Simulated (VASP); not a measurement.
# Mg3Sb2 with LDA: from relaxation to properties, part 4 of 6

How well does LDA reproduce what experiment finds for Mg3Sb2? The cell is relaxed first, and properties follow on it. The start is a cell from a database of measured crystal structures.

VASP 6.6.1; LDA; plane waves and PAW (Mg, Sb).

Still holding for the runs below: The gap is under twice the smearing width, so the edge states are partly filled and the run can't tell a small gap from a semimetal.

So far, gap on the k-mesh (eV): step 2 (full relaxation (LDA)) 0.147; step 3 (second relaxation) 0.147; step 4 (single point with fields (LDA)) 0.147; step 6 (density of states (LDA)) 0.154.

The database entry behind the starting cell differs from later determinations by our own check (about 0.5 % long), so it need not match the best structure at ambient conditions.

**7. Zone-centre phonons (LDA)**

Zone-centre modes test whether the atoms sit at a minimum within this cell. IBRION = 8 takes the force constants from linear response, which needs tightly converged orbitals.

The input, INCAR:

```
SYSTEM = Mg3Sb2
PREC = Accurate
ENCUT = 400
EDIFF = 1E-08
NELM = 100
ISMEAR = 1
SIGMA = 0.2
LREAL = .FALSE.
ALGO = Normal
GGA = CA
NBANDS = 14
LORBIT = 11
LWAVE = .FALSE.
LCHARG = .FALSE.
KPAR = 4
IBRION = 8
ISIF = 2
```

The input, POSCAR:

```
Mg3Sb2
1.0
    4.4993315010      0.0000000000      0.0000000000
   -2.2496657505      3.8965353799      0.0000000000
    0.0000000000      0.0000000000      7.1170229015
Mg Sb
3 2
Direct
    0.3333333333      0.6666666667      0.6322715899
    0.6666666667      0.3333333333      0.3677284101
    0.0000000000      0.0000000000      0.0000000000
    0.3333333333      0.6666666667      0.2243603282
    0.6666666667      0.3333333333      0.7756396718
```

The input, KPOINTS:

```
Automatic mesh
0
Gamma
8 8 5
0 0 0
```

PAW data sets: Mg and Sb (LDA family, release 64).

On the command line:

```
$ mpirun -np 4 vasp_std
```

The log of the run:

```text
[... set-up lines as in an earlier step ...]
 entering main loop
       N       E                     dE             d eps       ncg     rms          rms(c)
DAV:   1     0.379547282049E+02    0.37955E+02   -0.43843E+03  1120   0.694E+02
DAV:   2    -0.145318003096E+02   -0.52487E+02   -0.47032E+02  1380   0.116E+02
DAV:   3    -0.177371024882E+02   -0.32053E+01   -0.31662E+01  1486   0.308E+01
DAV:   4    -0.177788182781E+02   -0.41716E-01   -0.41703E-01  1312   0.413E+00
DAV:   5    -0.177795011582E+02   -0.68288E-03   -0.68284E-03  1518   0.608E-01    0.470E+00
DAV:   6    -0.172191590485E+02    0.56034E+00   -0.65591E-01  1258   0.345E+00    0.277E+00
DAV:   7    -0.170961312672E+02    0.12303E+00   -0.41543E-01  1408   0.280E+00    0.105E+00
DAV:   8    -0.170909109990E+02    0.52203E-02   -0.22099E-02  1234   0.837E-01    0.603E-02
DAV:   9    -0.170908234214E+02    0.87578E-04   -0.64348E-04  1434   0.176E-01    0.525E-02
DAV:  10    -0.170908277062E+02   -0.42848E-05   -0.50097E-05  1366   0.438E-02    0.219E-02
DAV:  11    -0.170908300841E+02   -0.23779E-05   -0.12539E-05  1366   0.172E-02    0.400E-03
DAV:  12    -0.170908293138E+02    0.77028E-06   -0.28801E-06  1324   0.836E-03    0.179E-03
DAV:  13    -0.170908293420E+02   -0.28155E-07   -0.16654E-07  1486   0.222E-03    0.441E-04
DAV:  14    -0.170908293443E+02   -0.23642E-08   -0.24072E-09   920   0.345E-04
   1 F= -.17090829E+02 E0= -.17091499E+02  d E =0.200874E-02
 Linear response reoptimize wavefunctions to high precision
DAV:   1    -0.170908293435E+02    0.77193E-09   -0.21544E-09  1088   0.252E-04
DAV:   2    -0.170908293436E+02   -0.89813E-11   -0.24005E-10   764   0.108E-04
 Linear response DOF=           6
 Linear response progress:
  Degree of freedom:   1/  6
       N       E                     dE             d eps       ncg     rms          rms(c)
RMM:   1    -0.281984206240E-02   -0.28198E-02   -0.13066E-03  9761   0.340E-01
RMM:   2    -0.240091138886E-02    0.41893E-03   -0.19648E-04  7150   0.775E-02    0.285E-02
RMM:   3    -0.238296651186E-02    0.17945E-04   -0.13064E-05  7698   0.188E-02    0.163E-02
RMM:   4    -0.237785627941E-02    0.51102E-05   -0.10372E-05  7379   0.145E-02    0.302E-03
RMM:   5    -0.237350538451E-02    0.43509E-05   -0.31997E-07  7897   0.343E-03    0.523E-04
RMM:   6    -0.237227885199E-02    0.12265E-05    0.15853E-08  8063   0.733E-04    0.214E-04
RMM:   7    -0.237193704336E-02    0.34181E-06    0.26512E-08  7768   0.275E-04    0.305E-05
RMM:   8    -0.237198460038E-02   -0.47557E-07    0.11443E-08  8249   0.634E-05    0.160E-05
RMM:   9    -0.237198859832E-02   -0.39979E-08    0.25749E-10  8045   0.236E-05    0.196E-06
 first order change of Fermi-energy   0.77715E-06
 force on displaced ion       1 direction 1 :  -4.468  -0.000   0.000
 Linear response progress:
  Degree of freedom:   2/  6
       N       E                     dE             d eps       ncg     rms          rms(c)
RMM:   1    -0.417167342961E-02   -0.41717E-02    0.46904E-04  2701   0.368E-01
RMM:   2    -0.323024323397E-02    0.94143E-03   -0.37485E-04  1774   0.980E-02    0.330E-02
RMM:   3    -0.318590504947E-02    0.44338E-04   -0.28207E-05  1899   0.237E-02    0.183E-02
RMM:   4    -0.315804804332E-02    0.27857E-04   -0.22322E-05  1881   0.174E-02    0.513E-03
RMM:   5    -0.315301874345E-02    0.50293E-05   -0.23419E-06  1932   0.638E-03    0.110E-03
RMM:   6    -0.315238125583E-02    0.63749E-06   -0.10790E-07  1915   0.133E-03    0.483E-04
RMM:   7    -0.315209493407E-02    0.28632E-06   -0.87954E-09  1974   0.521E-04    0.133E-04
RMM:   8    -0.315219455866E-02   -0.99625E-07    0.11525E-09  1943   0.127E-04    0.427E-05
RMM:   9    -0.315221226438E-02   -0.17706E-07   -0.18001E-11  2028   0.373E-05    0.968E-06
RMM:  10    -0.315222417796E-02   -0.11914E-07   -0.64728E-10  1975   0.139E-05    0.225E-06
RMM:  11    -0.315222577756E-02   -0.15996E-08    0.27048E-09  1938   0.415E-06    0.960E-07
 first order change of Fermi-energy   0.88462E-01
 force on displaced ion       1 direction 3 :  -0.000  -0.000  -4.212
 Linear response progress:
  Degree of freedom:   3/  6
       N       E                     dE             d eps       ncg     rms          rms(c)
RMM:   1    -0.263511008611E-02   -0.26351E-02   -0.20450E-03  5435   0.309E-01
RMM:   2    -0.216871297916E-02    0.46640E-03   -0.19562E-04  4084   0.743E-02    0.262E-02
RMM:   3    -0.215499907998E-02    0.13714E-04   -0.93498E-06  4332   0.161E-02    0.151E-02
RMM:   4    -0.214991845282E-02    0.50806E-05   -0.75265E-06  4178   0.124E-02    0.248E-03
RMM:   5    -0.214547995246E-02    0.44385E-05   -0.16561E-07  4484   0.252E-03    0.664E-04
RMM:   6    -0.214302602067E-02    0.24539E-05   -0.31861E-08  4465   0.848E-04    0.173E-04
RMM:   7    -0.214266499791E-02    0.36102E-06    0.73814E-10  4618   0.219E-04    0.303E-05
RMM:   8    -0.214271871164E-02   -0.53714E-07   -0.22176E-09  4656   0.431E-05    0.124E-05
RMM:   9    -0.214273259531E-02   -0.13884E-07   -0.61351E-11  4669   0.149E-05    0.124E-06
RMM:  10    -0.214272490305E-02    0.76923E-08    0.15096E-09  4271   0.321E-06    0.547E-07
 first order change of Fermi-energy  -0.13564E-04
 force on displaced ion       3 direction 1 :  -1.534   0.000   0.000
 Linear response progress:
  Degree of freedom:   4/  6
       N       E                     dE             d eps       ncg     rms          rms(c)
RMM:   1    -0.362752669491E-02   -0.36275E-02    0.29061E-03  2804   0.340E-01
RMM:   2    -0.283819984994E-02    0.78933E-03   -0.36316E-04  1809   0.952E-02    0.355E-02
RMM:   3    -0.272682803053E-02    0.11137E-03   -0.80411E-05  1857   0.303E-02    0.190E-02
RMM:   4    -0.265171043741E-02    0.75118E-04   -0.84506E-05  1943   0.269E-02    0.591E-03
RMM:   5    -0.263640589584E-02    0.15305E-04   -0.51101E-06  1906   0.940E-03    0.153E-03
RMM:   6    -0.263418348250E-02    0.22224E-05   -0.13951E-07  1905   0.198E-03    0.730E-04
RMM:   7    -0.263383791244E-02    0.34557E-06    0.12082E-08  1959   0.591E-04    0.267E-04
RMM:   8    -0.263409997176E-02   -0.26206E-06    0.44842E-09  1915   0.156E-04    0.704E-05
RMM:   9    -0.263414273674E-02   -0.42765E-07   -0.10359E-08  1984   0.795E-05    0.798E-06
RMM:  10    -0.263415771481E-02   -0.14978E-07   -0.40844E-08  1997   0.141E-05    0.304E-06
RMM:  11    -0.263415753990E-02    0.17491E-09   -0.55269E-09  2051   0.537E-06    0.138E-06
 first order change of Fermi-energy   0.15286E-04
 force on displaced ion       3 direction 3 :  -0.000   0.000  -3.062
 Linear response progress:
  Degree of freedom:   5/  6
       N       E                     dE             d eps       ncg     rms          rms(c)
RMM:   1    -0.299174254527E-01   -0.29917E-01    0.54715E-02  9190   0.123E+00
RMM:   2    -0.297907663488E-01    0.12666E-03   -0.12754E-03  7281   0.198E-01    0.611E-02
RMM:   3    -0.299182264546E-01   -0.12746E-03   -0.13049E-04  7665   0.504E-02    0.344E-02
RMM:   4    -0.302278582017E-01   -0.30963E-03   -0.10184E-04  7334   0.394E-02    0.584E-03
RMM:   5    -0.302494224935E-01   -0.21564E-04   -0.24377E-06  7904   0.851E-03    0.117E-03
RMM:   6    -0.302463735581E-01    0.30489E-05   -0.95583E-09  8108   0.140E-03    0.744E-04
RMM:   7    -0.302455844726E-01    0.78909E-06    0.14222E-08  7880   0.466E-04    0.766E-05
RMM:   8    -0.302452860351E-01    0.29844E-06   -0.65830E-09  8307   0.101E-04    0.251E-05
RMM:   9    -0.302451477123E-01    0.13832E-06    0.42525E-08  8258   0.334E-05    0.559E-06
RMM:  10    -0.302451805268E-01   -0.32814E-07    0.15923E-08  8459   0.818E-06    0.305E-06
RMM:  11    -0.302451791291E-01    0.13976E-08    0.59399E-09  7216   0.405E-06    0.512E-07
 first order change of Fermi-energy  -0.74508E-06
 force on displaced ion       4 direction 1 :  -4.543  -0.000  -0.000
 Linear response progress:
  Degree of freedom:   6/  6
       N       E                     dE             d eps       ncg     rms          rms(c)
RMM:   1    -0.380917439481E-01   -0.38092E-01    0.59758E-02  2161   0.124E+00
RMM:   2    -0.369714646863E-01    0.11203E-02   -0.12981E-03  1783   0.201E-01    0.522E-02
RMM:   3    -0.369951038290E-01   -0.23639E-04   -0.23944E-04  1848   0.571E-02    0.266E-02
RMM:   4    -0.371096947202E-01   -0.11459E-03   -0.52935E-05  1888   0.260E-02    0.990E-03
RMM:   5    -0.371655352525E-01   -0.55841E-04   -0.46430E-06  1898   0.962E-03    0.193E-03
RMM:   6    -0.371685463420E-01   -0.30111E-05   -0.12744E-07  1961   0.201E-03    0.721E-04
RMM:   7    -0.371680412890E-01    0.50505E-06   -0.11761E-08  1955   0.545E-04    0.181E-04
RMM:   8    -0.371677485644E-01    0.29272E-06   -0.40283E-09  1991   0.143E-04    0.506E-05
RMM:   9    -0.371679171348E-01   -0.16857E-06   -0.75150E-10  2016   0.508E-05    0.123E-05
RMM:  10    -0.371679003951E-01    0.16740E-07    0.47039E-10  2043   0.168E-05    0.257E-06
RMM:  11    -0.371679077482E-01   -0.73531E-08    0.64394E-10  1947   0.575E-06    0.178E-06
 first order change of Fermi-energy  -0.43153E-01
 force on displaced ion       4 direction 3 :   0.000  -0.000  -4.808
 Linear response finished
```

Wall time 4.2 min (4 MPI ranks of Intel Xeon Platinum 8259CL at 2.50GHz (Skylake/Cascade Lake), shared host); peak memory 2.5 GiB.

From OUTCAR (step 7):

```text
   k-points           NKPTS =     40   k-points in BZ     NKDIM =     40   number of bands    NBANDS=     14

   NELECT =      16.0000    total number of electrons

  Total       -0.0173971     -0.0173971     -0.0349824      0.0000000      0.0000000      0.0000000
  in kB       -0.2233890     -0.2233890     -0.4491953      0.0000000      0.0000000      0.0000000
  external PRESSURE =      -0.2986577 kB  Pullay stress =       0.0000000 kB

 POSITION                                       TOTAL-FORCE (eV/Angst)
 -----------------------------------------------------------------------------------
     -0.00000      2.59769      4.49989        -0.000000      0.000000     -0.005273
      2.24967      1.29885      2.61713        -0.000000     -0.000000      0.005273
      0.00000      0.00000      0.00000        -0.000000      0.000000      0.000000
     -0.00000      2.59769      1.59678         0.000000     -0.000000     -0.008613
      2.24967      1.29885      5.52025        -0.000000      0.000000      0.008613
 -----------------------------------------------------------------------------------
    total drift:                               -0.000000      0.000000     -0.000000

 Eigenvectors and eigenvalues of the dynamical matrix
 ----------------------------------------------------

   1 f  =    7.533485 THz    47.334282 2PiTHz  251.290011 cm-1    31.155977 meV
             X         Y         Z           dx          dy          dz
     -0.000000  2.597690  4.499891     0.000000    0.000000    0.568996
      2.249666  1.298845  2.617132    -0.000000   -0.000000    0.568996
      0.000000  0.000000  0.000000    -0.000000    0.000000   -0.565524
     -0.000000  2.597690  1.596778     0.000000    0.000000   -0.127809
      2.249666  1.298845  5.520245    -0.000000   -0.000000   -0.127809

   2 f  =    7.419093 THz    46.615536 2PiTHz  247.474302 cm-1    30.682889 meV
             X         Y         Z           dx          dy          dz
     -0.000000  2.597690  4.499891    -0.676078   -0.000001    0.000000
      2.249666  1.298845  2.617132     0.676078    0.000001    0.000000
      0.000000  0.000000  0.000000     0.000000    0.000000   -0.000000
     -0.000000  2.597690  1.596778    -0.207169   -0.000000   -0.000000
      2.249666  1.298845  5.520245     0.207169    0.000000   -0.000000

   3 f  =    7.419093 THz    46.615536 2PiTHz  247.474302 cm-1    30.682889 meV
             X         Y         Z           dx          dy          dz
     -0.000000  2.597690  4.499891    -0.000001    0.676078   -0.000000
      2.249666  1.298845  2.617132     0.000001   -0.676078   -0.000000
      0.000000  0.000000  0.000000     0.000000   -0.000000    0.000000
     -0.000000  2.597690  1.596778    -0.000000    0.207169    0.000000
      2.249666  1.298845  5.520245     0.000000   -0.207169    0.000000

   4 f  =    6.823778 THz    42.875059 2PiTHz  227.616720 cm-1    28.220864 meV
             X         Y         Z           dx          dy          dz
     -0.000000  2.597690  4.499891    -0.646497   -0.000004   -0.000000
      2.249666  1.298845  2.617132    -0.646497   -0.000004    0.000000
      0.000000  0.000000  0.000000     0.011321    0.000000    0.000000
     -0.000000  2.597690  1.596778     0.286316    0.000002   -0.000000
      2.249666  1.298845  5.520245     0.286316    0.000002   -0.000000

   5 f  =    6.823778 THz    42.875059 2PiTHz  227.616720 cm-1    28.220864 meV
             X         Y         Z           dx          dy          dz
     -0.000000  2.597690  4.499891     0.000004   -0.646497    0.000000
      2.249666  1.298845  2.617132     0.000004   -0.646497   -0.000000
      0.000000  0.000000  0.000000    -0.000000    0.011321    0.000000
     -0.000000  2.597690  1.596778    -0.000002    0.286316   -0.000000
      2.249666  1.298845  5.520245    -0.000002    0.286316    0.000000

   6 f  =    6.654547 THz    41.811754 2PiTHz  221.971807 cm-1    27.520984 meV
             X         Y         Z           dx          dy          dz
[...]
X         Y         Z           dx          dy          dz
     -0.000000  2.597690  4.499891     0.072276   -0.000001    0.000000
      2.249666  1.298845  2.617132     0.072276   -0.000001    0.000000
      0.000000  0.000000  0.000000    -0.960814    0.000017    0.000000
     -0.000000  2.597690  1.596778     0.182194   -0.000003   -0.000000
      2.249666  1.298845  5.520245     0.182194   -0.000003   -0.000000

   9 f  =    4.087515 THz    25.682614 2PiTHz  136.344824 cm-1    16.904596 meV
             X         Y         Z           dx          dy          dz
     -0.000000  2.597690  4.499891     0.000001    0.072276   -0.000000
      2.249666  1.298845  2.617132     0.000001    0.072276   -0.000000
      0.000000  0.000000  0.000000    -0.000017   -0.960814   -0.000000
     -0.000000  2.597690  1.596778     0.000003    0.182194   -0.000000
      2.249666  1.298845  5.520245     0.000003    0.182194    0.000000

  10 f  =    3.581005 THz    22.500120 2PiTHz  119.449482 cm-1    14.809842 meV
             X         Y         Z           dx          dy          dz
     -0.000000  2.597690  4.499891     0.000000    0.000000    0.087825
      2.249666  1.298845  2.617132    -0.000000   -0.000000   -0.087825
      0.000000  0.000000  0.000000     0.000000   -0.000000   -0.000000
     -0.000000  2.597690  1.596778    -0.000000   -0.000000    0.701632
      2.249666  1.298845  5.520245     0.000000    0.000000   -0.701632

  11 f  =    2.284936 THz    14.356675 2PiTHz   76.217254 cm-1     9.449731 meV
             X         Y         Z           dx          dy          dz
     -0.000000  2.597690  4.499891    -0.207169   -0.000013    0.000000
      2.249666  1.298845  2.617132     0.207169    0.000013   -0.000000
      0.000000  0.000000  0.000000    -0.000000   -0.000000   -0.000000
     -0.000000  2.597690  1.596778     0.676078    0.000043   -0.000000
      2.249666  1.298845  5.520245    -0.676078   -0.000043   -0.000000

  12 f  =    2.284936 THz    14.356675 2PiTHz   76.217254 cm-1     9.449731 meV
             X         Y         Z           dx          dy          dz
     -0.000000  2.597690  4.499891    -0.000013    0.207169    0.000000
      2.249666  1.298845  2.617132     0.000013   -0.207169    0.000000
      0.000000  0.000000  0.000000     0.000000    0.000000    0.000000
     -0.000000  2.597690  1.596778     0.000043   -0.676078   -0.000000
      2.249666  1.298845  5.520245    -0.000043    0.676078   -0.000000

  13 f/i=    0.000795 THz     0.004993 2PiTHz    0.026504 cm-1     0.003286 meV
             X         Y         Z           dx          dy          dz
     -0.000000  2.597690  4.499891     0.000000   -0.000000    0.277078
      2.249666  1.298845  2.617132     0.000000   -0.000000    0.277078
      0.000000  0.000000  0.000000     0.000000   -0.000000    0.277166
     -0.000000  2.597690  1.596778     0.000000   -0.000000    0.620336
      2.249666  1.298845  5.520245     0.000000   -0.000000    0.620336

  14 f/i=    0.000810 THz     0.005091 2PiTHz    0.027027 cm-1     0.003351 meV
             X         Y         Z           dx          dy          dz
     -0.000000  2.597690  4.499891    -0.277144   -0.002901    0.000000
      2.249666  1.298845  2.617132    -0.277144   -0.002901    0.000000
      0.000000  0.000000  0.000000    -0.276948   -0.002899    0.000000
     -0.000000  2.597690  1.596778    -0.620311   -0.006493    0.000000
      2.249666  1.298845  5.520245    -0.620311   -0.006493    0.000000

  15 f/i=    0.000810 THz     0.005091 2PiTHz    0.027027 cm-1     0.003351 meV
             X         Y         Z           dx          dy          dz
     -0.000000  2.597690  4.499891    -0.002901    0.277144    0.000000
      2.249666  1.298845  2.617132    -0.002901    0.277144    0.000000
      0.000000  0.000000  0.000000    -0.002899    0.276948    0.000000
     -0.000000  2.597690  1.596778    -0.006493    0.620311    0.000000
      2.249666  1.298845  5.520245    -0.006493    0.620311    0.000000

 ELASTIC MODULI CONTR FROM IONIC RELAXATION (kBar)
 Direction    XX          YY          ZZ          XY          YZ          ZX
 --------------------------------------------------------------------------------
 XX        -172.4367    101.3192      6.1552      0.0000     87.5073     -0.0000
 YY         101.3192   -172.4367      6.1552     -0.0000    -87.5073      0.0000
 ZZ           6.1552      6.1552   -100.0847     -0.0000      0.0000      0.0000
 XY           0.0000     -0.0000     -0.0000   -136.8780     -0.0000     86.5357
 YZ          87.5073    -87.5073      0.0000     -0.0000    -90.7419      0.0000
 ZX          -0.0000      0.0000      0.0000     86.5357      0.0000    -81.0253
 --------------------------------------------------------------------------------

[... 6 parts as in an earlier step ...]

[... 4 further parts left out ...]
```

Energies printed during the response cycles are not total energies of the cell.

This step gave:

| Property | Result |
| --- | --- |
| bands | 14 |
| irreducible k-points | 40 |
| pressure of the cell | -0.02987 GPa |
| largest force of the cell | 0.008613 eV/Å |
| Fermi energy | 4.855 eV |
| conduction bottom at k | 0, 0.375, 0.4 |
| gap on the k-mesh | 0.2025 eV |

Transverse limit, no LO-TO splitting. Modes at Γ, with each element's share of the kinetic energy:

| mode | frequency (cm⁻¹) | symmetry | Mg % | Sb % |
| --- | --- | --- | --- | --- |
| 1 | 0.0 | acoustic | 23 | 77 |
| 2 | 0.0 | acoustic | 23 | 77 |
| 3 | 0.0 | acoustic | 23 | 77 |
| 4 | 76.2 | Eg | 9 | 91 |
| 5 | 76.2 | Eg | 9 | 91 |
| 6 | 119.4 | A1g | 2 | 98 |
| 7 | 136.3 | Eu | 93 | 7 |
| 8 | 136.3 | Eu | 93 | 7 |
| 9 | 152.7 | A2u | 80 | 20 |
| 10 | 222.0 | A1g | 98 | 2 |
| 11 | 227.6 | Eu | 84 | 16 |
| 12 | 227.6 | Eu | 84 | 16 |
| 13 | 247.5 | Eg | 91 | 9 |
| 14 | 247.5 | Eg | 91 | 9 |
| 15 | 251.3 | A2u | 97 | 3 |

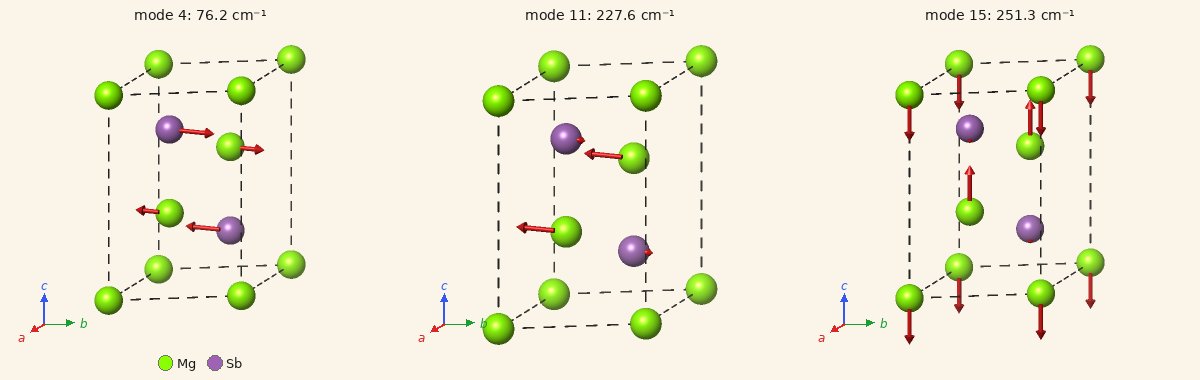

Displacement patterns of modes 4, 11 and 15 at Γ; arrows are exaggerated. Some periodic images of atoms are drawn too.

The three acoustic modes come out at zero, and all others are real. By the characters of their eigenvectors the optical modes sort into (cm⁻¹) Raman active: Eg 76, A1g 119, A1g 222, Eg 247; infrared active: Eu 136, A2u 153, Eu 228, A2u 251. With a centre of inversion no mode is active in both.

(Part 4 of 6 ends here.)

[Lines on the potential files, build, host, timing and source positions are cut from VASP's logs without a mark.]

[Logs are printed without paths, hosts, clocks, repeated set-up lines and the standing remarks that a program may print on its own settings, such as how far it seeks lower states.]

[Hosts, paths, dates, database ids (printed as entryN), source tags and the programs' standing remarks are cut or masked in the printed files.]

[A measured line is paired with the nearest computed mode of its activity, which favours agreement.]

[In band tables of VASP the shares of atoms and orbitals are scaled to a sum of 1 inside the atoms' spheres.]
